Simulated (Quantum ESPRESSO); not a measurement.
# RbSnAu: relaxation of cell and atoms (part 1 of 2)

The run: relaxation of cell and atoms of RbSnAu (P4/mmm, 3 atoms in the cell). Method and program: Kohn-Sham DFT of a periodic cell, WC, SSSP 1.3 efficiency PBE, no spin polarisation (Quantum ESPRESSO 7.5).

The structure was made by swapping elements on the sites of another compound; it need not be a known phase.

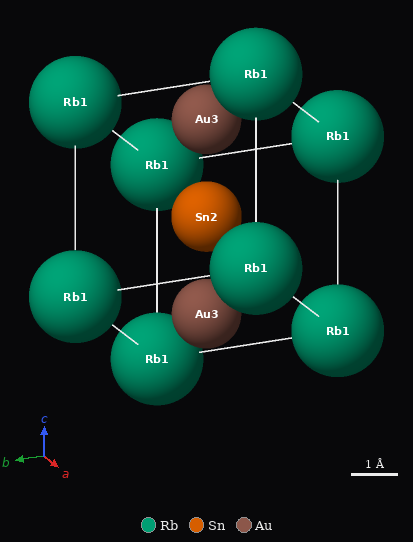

Figure 1. The input geometry (spheres-only view of the cell of the calculation, seen at an oblique angle; atoms are numbered from 1 in the order of the input). An atom can appear more than once, as a periodic image.

**Summary**

- outcome: converged
- space group (tolerance 0.01 Å): P4/mmm (123)
- electrons treated: 42
- free energy: −6618.9699 eV
- Fermi energy: 6.623 eV
- gap on the k-point mesh: none (metallic)
- pressure: 0.07 GPa
- final volume: 110.33 Å³
- largest force (length of the vector) at the end: under 0.001 eV/Å
- final cell: a = 4.632 Å, b = 4.632 Å, c = 5.141 Å, α = 90.00°, β = 90.00°, γ = 90.00°
- hardware: 1 thread of Intel Xeon @ 2.50GHz (Skylake/Cascade Lake), 16 GiB of memory available, shared host
- wall time: 6.2 min
- peak memory: 0.56 GiB

**Remarks**

Further notes kept with the run: potentials made for another functional. Points of doubt noted for this run: coarse mesh; potentials made for another functional. Spin–orbit coupling is left out, which matters for Au. The k-point mesh is coarse for a cell of this size, so the results may not be converged.

**Input**
```
&CONTROL
  calculation = 'vc-relax'
  prefix = 'pwscf'
  outdir = './tmp'
  pseudo_dir = './pseudo'
  tprnfor = .true.
  tstress = .true.
  disk_io = 'low'
  nstep = 40
  forc_conv_thr = 0.0004
  etot_conv_thr = 1d-05
/
&SYSTEM
  ibrav = 0
  nat = 3
  ntyp = 3
  ecutwfc = 60
  ecutrho = 480
  nbnd = 30
  input_dft = 'wc'
  occupations = 'smearing'
  smearing = 'fd'
  degauss = 0.00999582
/
&ELECTRONS
  conv_thr = 6d-10
  electron_maxstep = 120
  mixing_beta = 0.5
/
&IONS
  ion_dynamics = 'bfgs'
/
&CELL
  cell_dynamics = 'bfgs'
  press = 0
  press_conv_thr = 0.3
/
ATOMIC_SPECIES
Rb    85.4678 Rb_ONCV_PBE-1.0.oncvpsp.upf
Sn   118.7100 Sn_pbe_v1.uspp.F.UPF
Au   196.9666 Au_ONCV_PBE-1.0.oncvpsp.upf
CELL_PARAMETERS angstrom
   4.3146605300    0.0000000000    0.0000000000
   0.0000000000    4.3146605300    0.0000000000
   0.0000000000    0.0000000000    4.5057699700
ATOMIC_POSITIONS angstrom
Rb     0.0000000000    0.0000000000    0.0000000000
Sn     2.1573302650    2.1573302650    2.2528849850
Au     2.1573302650    2.1573302650    0.0000000000
K_POINTS automatic
3 3 3 0 0 0
```

Run as:
```bash
OMP_NUM_THREADS=1 pw.x -in pw.in > pw.out
```

**What the program printed**
```
This program is part of the open-source Quantum ESPRESSO suite
     for quantum simulation of materials; please cite
         "P. Giannozzi et al., J. Phys.:Condens. Matter 21 395502 (2009);
         "P. Giannozzi et al., J. Phys.:Condens. Matter 29 465901 (2017);
         "P. Giannozzi et al., J. Chem. Phys. 152 154105 (2020);
          URL
     in publications or presentations arising from this work. More details at

     IMPORTANT: XC functional enforced from input :
     Exchange-correlation= WC
                           (   1   4  11   4   0   0   0)
     Any further DFT definition will be discarded
     Please, verify this is what you really want

     Message from routine setup:
     using ibrav=0 with symmetry is DISCOURAGED, use correct ibrav instead

     G-vector sticks info
     --------------------
     sticks:   dense  smooth     PW     G-vecs:    dense   smooth      PW
     Sum        2545    1273    349               100499    35529    5243

     Using Slab Decomposition

     bravais-lattice index     =            0
     lattice parameter (alat)  =       8.1535  a.u.
     unit-cell volume          =     566.0553 (a.u.)^3
     number of atoms/cell      =            3
     number of atomic types    =            3
     number of electrons       =        42.00
     number of Kohn-Sham states=           30
     kinetic-energy cutoff     =      60.0000  Ry
     charge density cutoff     =     480.0000  Ry
     scf convergence threshold =      6.0E-10
     mixing beta               =       0.5000
     number of iterations used =            8  plain     mixing
     energy convergence thresh.=      1.0E-05
     force convergence thresh. =      4.0E-04
     press convergence thresh. =      3.0E-01
     Exchange-correlation= WC
                           (   1   4  11   4   0   0   0)
     nstep                     =           40

     celldm(1)=   8.153527  celldm(2)=   0.000000  celldm(3)=   0.000000
     celldm(4)=   0.000000  celldm(5)=   0.000000  celldm(6)=   0.000000

     crystal axes: (cart. coord. in units of alat)
               a(1) = (   1.000000   0.000000   0.000000 )
               a(2) = (   0.000000   1.000000   0.000000 )
               a(3) = (   0.000000   0.000000   1.044293 )

     reciprocal axes: (cart. coord. in units 2 pi/alat)
               b(1) = (  1.000000  0.000000  0.000000 )
               b(2) = (  0.000000  1.000000  0.000000 )
               b(3) = (  0.000000  0.000000  0.957586 )

     PseudoPot. # 1 for Rb read from file:
     Rb_ONCV_PBE-1.0.oncvpsp.upf
     Pseudo is Norm-conserving, Zval =  9.0
     Generated using ONCVPSP code by D. R. Hamann
     Using radial grid of 2308 points,  6 beta functions with:
                l(1) =   0
                l(2) =   0
                l(3) =   1
                l(4) =   1
                l(5) =   2
                l(6) =   2

     PseudoPot. # 2 for Sn read from file:
     Sn_pbe_v1.uspp.F.UPF
     Pseudo is Ultrasoft + core correction, Zval = 14.0
     Generated by new atomic code, or converted to UPF format
     Using radial grid of  891 points,  6 beta functions with:
                l(1) =   0
                l(2) =   0
                l(3) =   1
                l(4) =   1
                l(5) =   2
                l(6) =   2
     Q(r) pseudized with  6 coefficients,  rinner =    1.200   1.200   1.200
                                                       1.200   1.200

     PseudoPot. # 3 for Au read from file:
     Au_ONCV_PBE-1.0.oncvpsp.upf
     Pseudo is Norm-conserving, Zval = 19.0
     Generated using ONCVPSP code by D. R. Hamann
     Using radial grid of 1278 points,  8 beta functions with:
                l(1) =   0
                l(2) =   0
                l(3) =   1
                l(4) =   1
                l(5) =   2
                l(6) =   2
                l(7) =   3
                l(8) =   3

     atomic species   valence    mass     pseudopotential
     Rb                9.00    85.46780     Rb( 1.00)
     Sn               14.00   118.71000     Sn( 1.00)
     Au               19.00   196.96660     Au( 1.00)

     16 Sym. Ops., with inversion, found

   Cartesian axes

     site n.     atom                  positions (alat units)
         1        Rb     tau(   1) = (   0.0000000   0.0000000   0.0000000  )
         2        Sn     tau(   2) = (   0.5000000   0.5000000   0.5221465  )
         3        Au     tau(   3) = (   0.5000000   0.5000000   0.0000000  )

     number of k points=     6  Fermi-Dirac smearing, width (Ry)=  0.0100
                       cart. coord. in units 2pi/alat
        k(    1) = (   0.0000000   0.0000000   0.0000000), wk =   0.0740741
        k(    2) = (   0.0000000   0.0000000   0.3191952), wk =   0.1481481
        k(    3) = (   0.0000000   0.3333333   0.0000000), wk =   0.2962963
        k(    4) = (   0.0000000   0.3333333   0.3191952), wk =   0.5925926
        k(    5) = (   0.3333333   0.3333333   0.0000000), wk =   0.2962963
        k(    6) = (   0.3333333   0.3333333   0.3191952), wk =   0.5925926

     Dense  grid:   100499 G-vectors     FFT dimensions: (  60,  60,  60)

     Smooth grid:    35529 G-vectors     FFT dimensions: (  45,  45,  45)

     Initial potential from superposition of free atoms

     starting charge      40.9751, renormalised to      42.0000
     Starting wfcs are   24 randomized atomic wfcs +    6 random wfcs

     Self-consistent Calculation

     iteration #  1     ecut=    60.00 Ry     beta= 0.50
     Davidson diagonalization with overlap
     ethr =  1.00E-02,  avg # of iterations =  7.2

     total energy              =    -486.16710786 Ry
     estimated scf accuracy    <       0.56240700 Ry

     iteration #  2     ecut=    60.00 Ry     beta= 0.50
     Davidson diagonalization with overlap
     ethr =  1.34E-03,  avg # of iterations =  2.0

     total energy              =    -486.31215850 Ry
     estimated scf accuracy    <       0.13465508 Ry

     iteration #  3     ecut=    60.00 Ry     beta= 0.50
     Davidson diagonalization with overlap
     ethr =  3.21E-04,  avg # of iterations =  2.8

     total energy              =    -486.33984668 Ry
     estimated scf accuracy    <       0.00352436 Ry

     iteration #  4     ecut=    60.00 Ry     beta= 0.50
     Davidson diagonalization with overlap
     ethr =  8.39E-06,  avg # of iterations =  8.5

     total energy              =    -486.34003410 Ry
     estimated scf accuracy    <       0.00042038 Ry

     iteration #  5     ecut=    60.00 Ry     beta= 0.50
     Davidson diagonalization with overlap
     ethr =  1.00E-06,  avg # of iterations =  2.0

     total energy              =    -486.34005910 Ry
     estimated scf accuracy    <       0.00003144 Ry

     iteration #  6     ecut=    60.00 Ry     beta= 0.50
     Davidson diagonalization with overlap
     ethr =  7.49E-08,  avg # of iterations =  1.7

     total energy              =    -486.34006129 Ry
     estimated scf accuracy    <       0.00000081 Ry

     iteration #  7     ecut=    60.00 Ry     beta= 0.50
     Davidson diagonalization with overlap
     ethr =  1.94E-09,  avg # of iterations =  3.3

     total energy              =    -486.34006151 Ry
     estimated scf accuracy    <       0.00000014 Ry

     iteration #  8     ecut=    60.00 Ry     beta= 0.50
     Davidson diagonalization with overlap
     ethr =  3.41E-10,  avg # of iterations =  2.2

     total energy              =    -486.34006155 Ry
     estimated scf accuracy    <       0.00000007 Ry

     iteration #  9     ecut=    60.00 Ry     beta= 0.50
     Davidson diagonalization with overlap
     ethr =  1.71E-10,  avg # of iterations =  2.0

     total energy              =    -486.34006157 Ry
     estimated scf accuracy    <          2.7E-09 Ry

     iteration # 10     ecut=    60.00 Ry     beta= 0.50
     Davidson diagonalization with overlap
     ethr =  6.42E-12,  avg # of iterations =  2.0

     End of self-consistent calculation

          k = 0.0000 0.0000 0.0000 (  4489 PWs)   bands (ev):

   -96.6181 -48.3850 -47.7860 -47.7860 -16.7198 -11.8765 -11.4007 -11.4007
   -11.3060 -11.3057  -0.9387  -0.9387  -0.8670   0.1336   4.8115   4.8115
     4.8896   4.9483   5.1259   9.5234  10.7057  10.7057  11.1316  13.7494
    14.8717  17.4946  17.4946  18.4963  19.0051  19.0051

          k = 0.0000 0.0000 0.3192 (  4409 PWs)   bands (ev):

   -96.6181 -48.3941 -47.7861 -47.7861 -16.7138 -11.6134 -11.3663 -11.3663
   -11.3052 -11.3050  -1.1360  -0.9156  -0.9156   1.2638   4.2272   4.2674
     4.2674   4.9597   5.1213   5.5191  11.9772  11.9772  14.3013  14.3289
    15.9155  15.9155  16.1615  17.5612  18.7408  18.7408

          k = 0.0000 0.3333 0.0000 (  4434 PWs)   bands (ev):

   -96.6181 -48.3850 -47.7863 -47.7860 -16.7035 -11.8753 -11.4038 -11.4004
   -11.3081 -11.2995  -1.5151  -1.0231  -0.8435   0.6069   4.8013   4.8281
     5.2647   5.5719   5.7239   8.0961   9.4355  10.4308  12.0626  14.2956
    15.7380  16.6365  16.6922  17.1497  17.3093  18.8725

          k = 0.0000 0.3333 0.3192 (  4433 PWs)   bands (ev):

   -96.6181 -48.3941 -47.7864 -47.7861 -16.6981 -11.6116 -11.3684 -11.3660
   -11.3073 -11.2988  -1.3862  -1.0382  -1.0096   1.4308   4.1895   4.2964
     4.3735   5.2714   5.5692   6.5837   9.5866  11.9628  12.4390  14.6894
    14.8243  16.2738  16.6709  16.9998  18.5984  19.4937

          k = 0.3333 0.3333 0.0000 (  4450 PWs)   bands (ev):

   -96.6181 -48.3850 -47.7862 -47.7862 -16.6947 -11.8740 -11.4034 -11.4033
   -11.3098 -11.2930  -1.3805  -1.1765  -0.8104   0.6591   4.7264   4.7704
     5.2243   5.4453   5.9367   8.3518   8.9416   9.7859  13.0914  13.4945
    15.7321  15.9101  15.9228  16.5842  18.7217  19.5605

          k = 0.3333 0.3333 0.3192 (  4454 PWs)   bands (ev):

   -96.6181 -48.3941 -47.7864 -47.7864 -16.6892 -11.6099 -11.3690 -11.3685
   -11.3097 -11.2923  -1.2969  -1.1375  -0.9638   1.5187   4.0805   4.1113
     4.5788   5.3228   5.4453   6.6541   9.8988  10.0568  12.9387  13.5018
    14.3922  17.6758  17.9876  18.4667  19.3140  19.6369

     the Fermi energy is     9.9825 ev

!    total energy              =    -486.34006157 Ry
     estimated scf accuracy    <          2.0E-11 Ry
     smearing contrib. (-TS)   =      -0.01126360 Ry
     internal energy E=F+TS    =    -486.32879797 Ry
```
